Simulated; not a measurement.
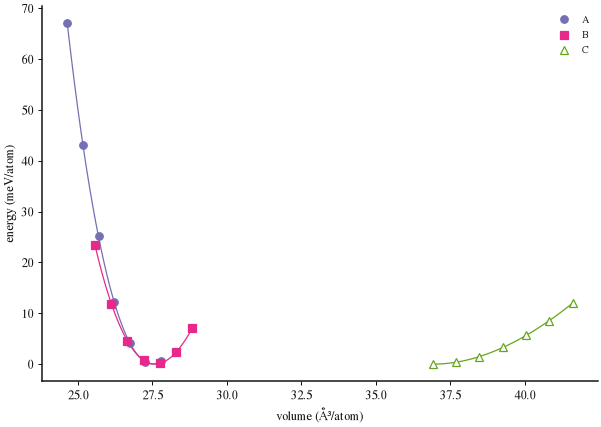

The figure shows the energy against volume, with one curve for each element, for Na, Sb and Sn (all in space group Im-3m (No. 229)). The labels are replaced by letters.

Computed with an electronic-structure code: all-electron LAPW DFT, no spin polarisation; energies at scaled volumes of the given cell, shape and fractions fixed, counted from the fit's minimum, third-order Birch-Murnaghan fit. Level: PBE.

potentials all electron LAPW, scalar relativistic.

### Which letter stands for which compound?

A: Sb; B: Sn; C: Na.

Limits of the calculation: the fit and the printed pressures don't fully agree, or the minimum lies near the end of the range (Na).

Run times: 3 timed runs behind this (PBE equation of state) needed 5.1 to 41 s of wall time each, on one thread of various Arm Neoverse processors. The hosts were shared, so the times are rough. The program was a development build.
